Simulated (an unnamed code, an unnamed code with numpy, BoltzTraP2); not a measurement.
# RbCl: deformation potentials from strained cells

What does a small strain do to the gap and valleys of RbCl? The cell was relaxed beforehand at this level; its volume lies 11.1 % under that of the starting entry.

Method: DFT LDA, scalar-relativistic, plane waves, PAW, in the unnamed code.

## 1. The starting structure

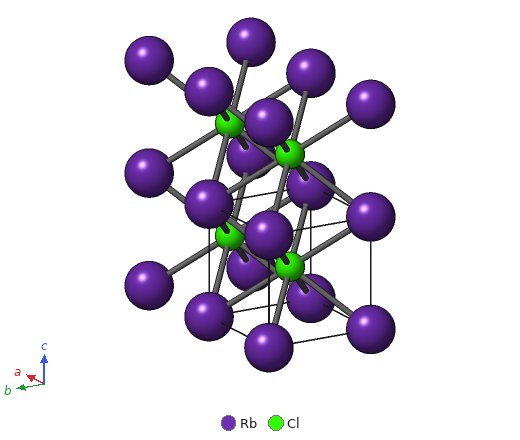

The cell as given, from a free direction (rubidium purple, chlorine green). 2×1×2 cells are drawn. Some periodic images of atoms are drawn too.

## 2. Tighter thresholds

The runs that follow take small differences, which need a base closer to rest than an ordinary relaxation gives.

The input, input.yaml:

```yaml
crystal:
  lattice:
    - [3.7846844794, 0.0, 0.0]
    - [0.0, 3.7846844794, 0.0]
    - [0.0, 0.0, 3.7846844794]
  atoms:
    - { symbol: Rb, position: [0.0, 0.0, 0.0] }
    - { symbol: Cl, position: [0.5, 0.5, 0.5] }
kpoints:
  mp_grid: { grid: [6, 6, 6] }
hamiltonian:
  xc: lda
scf:
  occupations: { method: fixed }
output:
  forces: true
  stress: true
  eigenvalues: true
relax:
  adjacent_minimum: "off"
  f_tol: 0.001
  max_steps: 60
  cell: { stress_tol: 0.01 }
```

Launch:

```sh
$ dft run input.yaml --threads 2 --pin off --max-ram 5120MiB --backend cpu --events-out ev --progress --plain --runs-dir out
```

Numbers of over 12 decimals in the logs are rounded to 6 here.

The log of the run:

```text
Engine: dft, aarch64-unknown-linux-gnu
Pseudopotentials: kind: paw
Pseudopotential: Rb, paw, valence charge 9, recommended cutoff 420 eV (normal), Rb.paw
Pseudopotential: Cl, paw, valence charge 7, recommended cutoff 420 eV (normal), Cl.paw
Functional definition: SPW92
  exchange = slater_x
  correlation = pw_c
Crystal: 2 atoms, lattice volume = 54.211 Å³
Basis set: ecut = 420 eV, 1021 PW (Γ)
[...]
--- Relaxed structure (1 steps of the walk, 1 accepted, 1 SCFs on fresh bases) ---
  F+E_penalty+E_count = -4218.75142555 eV   max|allowed force component| = 5.588e-31 eV/Å   (the final SCF, on the basis selected at the relaxed cell)
  cell:  # Å, volume = 54.2112 Å³
    - [3.7846844794, 0.0, 0.0]
    - [0.0, 3.7846844794, 0.0]
    - [0.0, 0.0, 3.7846844794]
  atoms:
    - { symbol: Rb, position: [0.0, 0.0, 0.0] }
    - { symbol: Cl, position: [0.5, 0.5, 0.5] }
[key lines of the parts left out:]
SCF converged after 5 iterations
Free energy (F): -4218.751426 eV
Fermi energy:    3.373320 eV
P = ⅓ Tr σ = 0.0077 GPa (0.077 kbar)
```

Run time: 1 s. Hardware: 2 threads of Arm Neoverse V2, shared host; peak memory 0.28 GiB.

Little changed from the start: no atom moved by 0.005 Å and no cell edge by 0.1 %.

This step gave:

| Item | Value |
| --- | --- |
| free energy | -4218.7514 eV |
| pressure | 0.007741 GPa |
| energy per atom | -2109.3757 eV |
| volume per atom | 27.11 Å³ |
| VBM k | 0, -0.5, -0.5 |
| CBM k | 0, 0, 0 |
| gap on the ground-state mesh | 5.103 eV |
| direct gap on the ground-state mesh | 5.175 eV |

## 3. Effective masses

Central differences along 13 directions give the curvature at each extremum. Two step lengths are used, which the caption names.

input.yaml, the sections that differ from step 2:

```yaml
scf:
  occupations: { method: gaussian, width: 0.01 }
  n_extra_bands: 8
output:
  eigenvalues: true
  eigenstates:
    kpoints:
      - [0.0, 0.0, 0.0]
      - [0.00481881, 0.0, 0.0]
      - [0.0, 0.00481881, 0.0]
      - [0.0, 0.0, 0.00481881]
      - [0.003407413, 0.003407413, 0.0]
      - [0.003407413, -0.003407413, 0.0]
      - [0.003407413, 0.0, 0.003407413]
      - [0.003407413, 0.0, -0.003407413]
      [... 204 more points cut here ...]
checkpoint:
  read: start.run
  write: ck
  compress: false
  write_wavefunctions: false
  write_every: 100000
# crystal, kpoints, hamiltonian: as in step 2
# relax: removed
```

The log of the run:

```text
[...]
Crystal: 2 atoms, lattice volume = 54.211 Å³
Basis set: ecut = 420 eV, 1021 PW (Γ)
Bands: 16, of which v1, the nominal top of the filled ones, is band 8 counted from 1 (7 counted from 0)
Symmetry: 48 space group operations
[...]
k-points: 20 of 216
[...]
--- Band table (eV; the first three rows and the last of 20) ---
  k-point 0: bands = [... 4 lower, -4.7975, 3.3015, 3.3015, 3.3015, 8.4765, 9.1777, 9.1777, 14.5799, ... 4 higher]
  k-point 1: bands = [... 4 lower, -4.7694, 2.7377, 3.2538, 3.2538, 9.2266, 9.4251, 9.9217, 14.4002, ... 4 higher]
  k-point 2: bands = [... 4 lower, -4.7122, 1.8569, 3.1542, 3.1542, 10.1132, 10.7764, 11.4639, 13.9687, ... 4 higher]
  k-point 19: bands = [... 4 lower, -5.2562, 1.8056, 1.8056, 1.8056, 13.2524, 13.2524, 13.2524, 13.5354, ... 4 higher]
[key lines of the parts left out:]
SCF converged after 2 iterations
Free energy (F): -4218.751426 eV
Fermi energy:    5.924924 eV
```

Run time: 3.4 s. Hardware: 2 threads; peak memory 0.32 GiB.

Numbers from this step:

```
gap                             : 5.103 eV
least direct gap at the extrema : 5.175 eV
```

Principal masses from central differences at 0.008 and 0.03 1/Å; none where several bands meet, where no mass tensor could be fitted or where the gap at the point is too small for a parabola. Band extrema:

```tsv
band	point	k1	k2	k3	valleys in the zone	degeneracy	E - E_VBM (eV)	direct gap there (eV)	m1 (m_e)	m2 (m_e)	m3 (m_e)	DOS mass of one valley (m_e)	conductivity mass (m_e)	non-parabolicity (1/eV)
conduction	Γ	0	0	0	1	1	5.103	5.175	0.34	0.34	0.34	0.34	0.34	-
conduction	M	0	-0.5	-0.5	3	1	5.944	5.944	0.378	0.603	0.603	0.516	0.503	-
valence	M	0	-0.5	-0.5	3	1	0	5.944	0.515	3.66	3.66	1.9	1.2	-
valence	Γ	0	0	0	1	3	-0.0719	5.175	-	-	-	-	-	-
```

The refined gap is 5.103 eV, within a few meV of the value on the ground-state mesh.

## 4. Strained cell: uniform, +0.5 %

Uniform scaling of the cell gives the volume potentials and the stiffness against it.

The cell differs from the one that the last finished run ended in (a 3.785 → 3.804 Å, b 3.785 → 3.804 Å, c 3.785 → 3.804 Å).

The input, input.yaml:

```yaml
crystal:
  lattice:
    - [3.8036079018, 0.0, 0.0]
    - [0.0, 3.8036079018, 0.0]
    - [0.0, 0.0, 3.8036079018]
  atoms:
    - { symbol: Rb, position: [0.0, 0.0, 0.0] }
    - { symbol: Cl, position: [0.5, 0.5, 0.5] }
kpoints:
  mp_grid: { grid: [6, 6, 6] }
hamiltonian:
  xc: lda
scf:
  occupations: { method: gaussian, width: 0.01 }
  n_extra_bands: 6
output:
  forces: true
  stress: true
  eigenvalues: true
  eigenstates:
    kpoints: [[0.0, 0.0, 0.0], [0.0, 0.5, 0.5], [0.5, 0.0, 0.5], [0.5, 0.5, 0.0]]
  write_potential: true
  volumetric_format: npy
```

The log of the run:

```text
[...]
Crystal: 2 atoms, lattice volume = 55.028 Å³
Basis set: ecut = 420 eV, 1045 PW (Γ)
Bands: 14, of which v1, the nominal top of the filled ones, is band 8 counted from 1 (7 counted from 0)
[... 1 set-up line as in the run before ...]
[...]
k-points: 20 of 216
[...]
k-point 0: bands = [... 4 lower, -4.9623, 3.1578, 3.1578, 3.1578, 8.2564, 9.0574, 9.0574, 14.3937, ... 2 higher]
  k-point 1: bands = [... 4 lower, -4.9357, 2.6070, 3.1131, 3.1131, 8.9972, 9.3017, 9.7826, 14.2133, ... 2 higher]
  k-point 2: bands = [... 4 lower, -4.8815, 1.7463, 3.0197, 3.0197, 9.9800, 10.5313, 11.2808, 13.8121, ... 2 higher]
  k-point 19: bands = [... 4 lower, -5.4048, 1.7067, 1.7067, 1.7067, 13.0377, 13.0377, 13.0377, 13.3125, ... 2 higher]
[key lines of the parts left out:]
SCF converged after 6 iterations
Free energy (F): -4218.750464 eV
Fermi energy:    5.745120 eV
P = ⅓ Tr σ = -0.3796 GPa (-3.796 kbar)
```

Wall time 0.73 s (2 threads); peak memory 0.31 GiB; 1.3 s of CPU time.

From the run's Fermi level; bands 1 to 8 are filled. Levels at the listed points:

```tsv
k1	k2	k3	band 6 (eV)	band 7 (eV)	band 8 (eV)	band 9 (eV)	band 10 (eV)	band 11 (eV)
0	0	0	-2.587	-2.587	-2.587	2.511	3.312	3.312
0	0.5	0.5	-3.431	-3.431	-2.511	3.421	4.264	6.236
0.5	0	0.5	-3.431	-3.431	-2.511	3.421	4.264	6.236
0.5	0.5	0	-3.431	-3.431	-2.511	3.421	4.264	6.236
```

The pressure is -0.38 GPa.

The run ends at a pressure of -0.38 GPa.

## 5. Strained cell: uniform, -0.5 %

The same strain reversed: the difference of the two runs gives the linear term.

The cell differs from the one that the last finished run ended in (a 3.804 → 3.766 Å, b 3.804 → 3.766 Å, c 3.804 → 3.766 Å).

input.yaml, as its differences from that of step 4:

```diff
@@ -2,5 +2,5 @@
   lattice:
-    - [3.8036079018, 0.0, 0.0]
-    - [0.0, 3.8036079018, 0.0]
-    - [0.0, 0.0, 3.8036079018]
+    - [3.765761057, 0.0, 0.0]
+    - [0.0, 3.765761057, 0.0]
+    - [0.0, 0.0, 3.765761057]
   atoms:
```

The log of the run:

```text
[...]
Crystal: 2 atoms, lattice volume = 53.402 Å³
Basis set: ecut = 420 eV, 1021 PW (Γ)
Bands: 14, of which v1, the nominal top of the filled ones, is band 8 counted from 1 (7 counted from 0)
[... 1 set-up line as in the run before ...]
[...]
k-points: 20 of 216
[...]
k-point 0: bands = [... 4 lower, -4.6300, 3.4488, 3.4488, 3.4488, 8.7025, 9.3000, 9.3000, 14.7691, ... 2 higher]
  k-point 1: bands = [... 4 lower, -4.6004, 2.8717, 3.3980, 3.3980, 9.4615, 9.5506, 10.0637, 14.5901, ... 2 higher]
  k-point 2: bands = [... 4 lower, -4.5400, 1.9705, 3.2919, 3.2919, 10.2487, 11.0272, 11.6503, 14.1280, ... 2 higher]
  k-point 19: bands = [... 4 lower, -5.1056, 1.9067, 1.9067, 1.9067, 13.4715, 13.4715, 13.4715, 13.7629, ... 2 higher]
[key lines of the parts left out:]
SCF converged after 6 iterations
Free energy (F): -4218.750344 eV
Fermi energy:    6.109302 eV
P = ⅓ Tr σ = 0.4280 GPa (4.280 kbar)
```

Wall time 0.72 s (2 threads); peak memory 0.31 GiB; 1.3 s of CPU time.

From the run's Fermi level; bands 1 to 8 are filled. Levels at the listed points:

```tsv
k1	k2	k3	band 6 (eV)	band 7 (eV)	band 8 (eV)	band 9 (eV)	band 10 (eV)	band 11 (eV)
0	0	0	-2.66	-2.66	-2.66	2.593	3.191	3.191
0	0.5	0.5	-3.525	-3.525	-2.593	3.363	4.221	6.18
0.5	0	0.5	-3.525	-3.525	-2.593	3.363	4.221	6.18
0.5	0.5	0	-3.525	-3.525	-2.593	3.363	4.221	6.18
```

The pressure is 0.43 GPa.

The run ends at a pressure of 0.43 GPa.

## 6. Strained cell: along z, +0.5 %

A stretch along z lowers the symmetry: it can split degenerate edges and shift valleys on the z axis against those on x and y.

The cell differs from the one that the last finished run ended in (a 3.766 → 3.785 Å, b 3.766 → 3.785 Å, c 3.766 → 3.804 Å).

input.yaml, as its differences from that of step 5:

```diff
@@ -2,5 +2,5 @@
   lattice:
-    - [3.765761057, 0.0, 0.0]
-    - [0.0, 3.765761057, 0.0]
-    - [0.0, 0.0, 3.765761057]
+    - [3.7846844794, 0.0, 0.0]
+    - [0.0, 3.7846844794, 0.0]
+    - [0.0, 0.0, 3.8036079018]
   atoms:
```

The log of the run:

```text
[...]
Crystal: 2 atoms, lattice volume = 54.482 Å³
Basis set: ecut = 420 eV, 1037 PW (Γ)
Bands: 14, of which v1, the nominal top of the filled ones, is band 8 counted from 1 (7 counted from 0)
Symmetry: 16 space group operations
[...]
k-points: 40 of 216
[...]
k-point 0: bands = [... 4 lower, -4.8490, 3.2373, 3.2614, 3.2614, 8.4022, 9.1271, 9.1482, 14.4997, ... 2 higher]
  k-point 1: bands = [... 4 lower, -4.8221, 2.6842, 3.2143, 3.2143, 9.1493, 9.3922, 9.8530, 14.3350, ... 2 higher]
  k-point 2: bands = [... 4 lower, -4.7673, 1.8189, 3.1162, 3.1162, 10.0691, 10.6879, 11.3717, 13.9087, ... 2 higher]
  k-point 39: bands = [... 4 lower, -5.2934, 1.7698, 1.7698, 1.7781, 13.1569, 13.1923, 13.1923, 13.4225, ... 2 higher]
[key lines of the parts left out:]
SCF converged after 6 iterations
Free energy (F): -4218.751218 eV
Fermi energy:    5.868296 eV
P = ⅓ Tr σ = -0.1247 GPa (-1.247 kbar)
```

Run time: 1.2 s. Hardware: 2 threads; peak memory 0.31 GiB; 2.1 s of CPU time.

From the run's Fermi level; bands 1 to 8 are filled. Levels at the listed points:

```tsv
k1	k2	k3	band 6 (eV)	band 7 (eV)	band 8 (eV)	band 9 (eV)	band 10 (eV)	band 11 (eV)
0	0	0	-2.631	-2.607	-2.607	2.534	3.259	3.28
0	0.5	0.5	-3.471	-3.458	-2.534	3.396	4.262	6.224
0.5	0	0.5	-3.471	-3.458	-2.534	3.396	4.262	6.224
0.5	0.5	0	-3.469	-3.469	-2.557	3.405	4.215	6.176
```

At this level the gap is 5.07 eV on the k-mesh of the self-consistent run, which can miss the band edges.

## 7. Strained cell: along z, -0.5 %

The opposite sign, so that central differences cancel the even orders.

The cell differs from the one that the last finished run ended in (c 3.804 → 3.766 Å).

input.yaml, as its differences from that of step 6:

```diff
@@ -4,3 +4,3 @@
     - [0.0, 3.7846844794, 0.0]
-    - [0.0, 0.0, 3.8036079018]
+    - [0.0, 0.0, 3.765761057]
   atoms:
```

The log of the run:

```text
[...]
Crystal: 2 atoms, lattice volume = 53.940 Å³
Basis set: ecut = 420 eV, 1021 PW (Γ)
Bands: 14, of which v1, the nominal top of the filled ones, is band 8 counted from 1 (7 counted from 0)
[... 1 set-up line as in the run before ...]
[...]
k-points: 40 of 216
[...]
k-point 0: bands = [... 4 lower, -4.7341, 3.3422, 3.3422, 3.3668, 8.5509, 9.2073, 9.2298, 14.6060, ... 2 higher]
  k-point 1: bands = [... 4 lower, -4.7167, 2.7921, 3.2940, 3.2940, 9.3039, 9.4582, 9.9923, 14.4660, ... 2 higher]
  k-point 2: bands = [... 4 lower, -4.6569, 1.8955, 3.1930, 3.1930, 10.1576, 10.8653, 11.5579, 14.0297, ... 2 higher]
  k-point 39: bands = [... 4 lower, -5.1998, 1.8335, 1.8421, 1.8421, 13.3128, 13.3128, 13.3495, 13.5913, ... 2 higher]
[key lines of the parts left out:]
SCF converged after 6 iterations
Free energy (F): -4218.751190 eV
Fermi energy:    5.993676 eV
P = ⅓ Tr σ = 0.1443 GPa (1.443 kbar)
```

Wall time 1.1 s (2 threads); peak memory 0.31 GiB.

From the run's Fermi level; bands 1 to 8 are filled. Levels at the listed points:

```tsv
k1	k2	k3	band 6 (eV)	band 7 (eV)	band 8 (eV)	band 9 (eV)	band 10 (eV)	band 11 (eV)
0	0	0	-2.651	-2.651	-2.627	2.557	3.214	3.236
0	0.5	0.5	-3.51	-3.496	-2.581	3.378	4.212	6.162
0.5	0	0.5	-3.51	-3.496	-2.581	3.378	4.212	6.162
0.5	0.5	0	-3.498	-3.498	-2.557	3.369	4.26	6.232
```

The run ends at a pressure of 0.14 GPa.

## 8. Strained cell: shear along [111], +0.5 %

A shear along [111] gives the trigonal potential and C44.

The cell differs from the one that the last finished run ended in (c 3.766 → 3.785 Å, α 90.0 → 89.4°, β 90.0 → 89.4°, γ 90.0 → 89.4°).

input.yaml, as its differences from that of step 7:

```diff
@@ -2,5 +2,5 @@
   lattice:
-    - [3.7846844794, 0.0, 0.0]
-    - [0.0, 3.7846844794, 0.0]
-    - [0.0, 0.0, 3.765761057]
+    - [3.7846844794, 0.0189234224, 0.0189234224]
+    - [0.0189234224, 3.7846844794, 0.0189234224]
+    - [0.0189234224, 0.0189234224, 3.7846844794]
   atoms:
```

The log of the run:

```text
[...]
Crystal: 2 atoms, lattice volume = 54.207 Å³
Basis set: ecut = 420 eV, 1033 PW (Γ)
Bands: 14, of which v1, the nominal top of the filled ones, is band 8 counted from 1 (7 counted from 0)
Symmetry: 12 space group operations
[...]
k-points: 32 of 216
[...]
k-point 0: bands = [... 4 lower, -4.7870, 3.3005, 3.3028, 3.3028, 8.4769, 9.1791, 9.1791, 14.5332, ... 2 higher]
  k-point 1: bands = [... 4 lower, -4.7642, 2.7383, 3.2502, 3.2582, 9.2269, 9.4267, 9.9229, 14.3793, ... 2 higher]
  k-point 2: bands = [... 4 lower, -4.7079, 1.8575, 3.1408, 3.1678, 10.1153, 10.7760, 11.4641, 13.9625, ... 2 higher]
  k-point 31: bands = [... 4 lower, -5.2497, 1.8016, 1.8081, 1.8081, 13.1401, 13.3117, 13.3117, 13.4270, ... 2 higher]
[key lines of the parts left out:]
SCF converged after 6 iterations
Free energy (F): -4218.750785 eV
Fermi energy:    5.925409 eV
P = ⅓ Tr σ = 0.0210 GPa (0.210 kbar)
```

Elapsed: 0.98 s, on 2 threads; peak memory 0.31 GiB; 1.8 s of CPU time.

From the run's Fermi level; bands 1 to 8 are filled. Levels at the listed points:

```tsv
k1	k2	k3	band 6 (eV)	band 7 (eV)	band 8 (eV)	band 9 (eV)	band 10 (eV)	band 11 (eV)
0	0	0	-2.625	-2.623	-2.623	2.551	3.254	3.254
0	0.5	0.5	-3.49	-3.465	-2.551	3.392	4.244	6.206
0.5	0	0.5	-3.49	-3.465	-2.551	3.392	4.244	6.206
0.5	0.5	0	-3.49	-3.465	-2.551	3.392	4.244	6.206
```

The run ends at a pressure of 0.02 GPa.

## 9. Strained cell: shear along [111], -0.5 %

The opposite sign, so that central differences cancel the even orders.

The cell differs from the one that the last finished run ended in (α 89.4 → 90.6°, β 89.4 → 90.6°, γ 89.4 → 90.6°).

input.yaml, the sections that differ from step 8:

```yaml
crystal:
  lattice:
    - [3.7846844794, -0.0189234224, -0.0189234224]
    - [-0.0189234224, 3.7846844794, -0.0189234224]
    - [-0.0189234224, -0.0189234224, 3.7846844794]
  atoms:
    - { symbol: Rb, position: [0.0, 0.0, 0.0] }
    - { symbol: Cl, position: [0.5, 0.5, 0.5] }
# kpoints, hamiltonian, scf, output: as in step 8
```

The log of the run:

```text
[...]
Crystal: 2 atoms, lattice volume = 54.207 Å³
Basis set: ecut = 420 eV, 1033 PW (Γ)
Bands: 14, of which v1, the nominal top of the filled ones, is band 8 counted from 1 (7 counted from 0)
[... 1 set-up line as in the run before ...]
[...]
k-points: 32 of 216
[...]
k-point 0: bands = [... 4 lower, -4.7914, 3.3005, 3.3005, 3.3053, 8.4769, 9.1791, 9.1791, 14.4987, ... 2 higher]
  k-point 1: bands = [... 4 lower, -4.7640, 2.7383, 3.2508, 3.2577, 9.2268, 9.4267, 9.9229, 14.3827, ... 2 higher]
  k-point 2: bands = [... 4 lower, -4.7081, 1.8575, 3.1408, 3.1677, 10.1153, 10.7759, 11.4642, 13.9604, ... 2 higher]
  k-point 31: bands = [... 4 lower, -5.2438, 1.8040, 1.8040, 1.8099, 13.1957, 13.1957, 13.3722, 13.4811, ... 2 higher]
[key lines of the parts left out:]
SCF converged after 6 iterations
Free energy (F): -4218.750713 eV
Fermi energy:    5.925398 eV
P = ⅓ Tr σ = 0.0217 GPa (0.217 kbar)
```

The job ended after 0.99 s (2 threads; peak memory 0.31 GiB).

From the run's Fermi level; bands 1 to 8 are filled. Levels at the listed points:

```tsv
k1	k2	k3	band 6 (eV)	band 7 (eV)	band 8 (eV)	band 9 (eV)	band 10 (eV)	band 11 (eV)
0	0	0	-2.625	-2.625	-2.62	2.551	3.254	3.254
0	0.5	0.5	-3.49	-3.464	-2.551	3.392	4.243	6.203
0.5	0	0.5	-3.49	-3.464	-2.551	3.392	4.243	6.203
0.5	0.5	0	-3.49	-3.464	-2.551	3.392	4.243	6.203
```

The run ends at a pressure of 0.02 GPa.

## 10. Deformation potentials

Levels of different cells share no zero. Differences between bands need none; single edges are taken against the potential at the nuclei and a deep semicore band.

This step: DFT LDA, scalar-relativistic, plane waves, PAW (unnamed code with numpy post-processing).

This step gave:

```
bulk modulus                            : 26.9 GPa
conduction volume potential             : -3.906 eV, from the deepest semicore band
valence volume potential                : 1.561 eV, from the deepest semicore band
C11                                     : 52.6 GPa
C12                                     : 14.1 GPa
C44                                     : 13.4 GPa
volume deformation potential of the gap : -5.467 eV, dE_gap/dlnV
pressure coefficient of the gap         : 203.1 meV/GPa
```

Central differences at +-0.005; hydro per unit volume strain; trig: xy = yz = xz; mean over a degenerate set; potential at the nuclei: smooth potential under a Gaussian of 0.2 Å, mean over atoms; neither reference gives absolute potentials. Deformation, by row:

```tsv
strain	band	point	kx (Å⁻¹)	ky (Å⁻¹)	kz (Å⁻¹)	dE/d(strain), from the electrostatic potential at the nuclei (eV)	the same from the deepest semicore band (eV)	lowest branch less the mean (eV)	highest branch less the mean (eV)
hydro	conduction	Γ	0	0	0	-4.673	-3.906	-	-
hydro	valence	M	0	-0.83	-0.83	0.794	1.561	-	-
zz	conduction	Γ	0	0	0	-4.674	-3.903	-	-
zz	valence	M	0	-0.83	-0.83	2.342	3.113	-	-
zz	valence	M	-0.83	-0.83	0	-2.315	-1.544	-	-
trig	conduction	Γ	0	0	0	0.007	0.009	-	-
trig	valence	M	0	-0.83	-0.83	-0.005	-0.003	-	-
```

One per cent more volume, by uniform scaling, moves the gap of 5.10 eV by -55 meV.

## 11. What came out

- bulk modulus: 26.9 GPa
- conduction volume potential: -3.906 eV, from the deepest semicore band
- valence volume potential: 1.561 eV, from the deepest semicore band
- C11: 52.6 GPa
- C12: 14.1 GPa
- C44: 13.4 GPa
- volume deformation potential of the gap: -5.467 eV, dE_gap/dlnV
- pressure coefficient of the gap: 203.1 meV/GPa

In words: The gap changes by -5.47 eV per unit of uniform volume strain, and by 203 meV per GPa of hydrostatic pressure. Uniform shrinking of the cell opens the gap. Differences between bands need no reference. Shifts of a single edge depend on the reference, and neither one used here is absolute. Spin–orbit coupling is left out, which can shift and split bands of the heavier elements.

[Launcher and loader lines and one remark on files are left out of these logs.]

[Logs are printed without paths, hosts, clocks, repeated set-up lines and the standing remarks that a program may print on its own settings, such as how far it seeks lower states.]

[Hosts, paths, dates, database ids (printed as entryN), source tags and the programs' standing remarks are cut or masked in the printed files.]
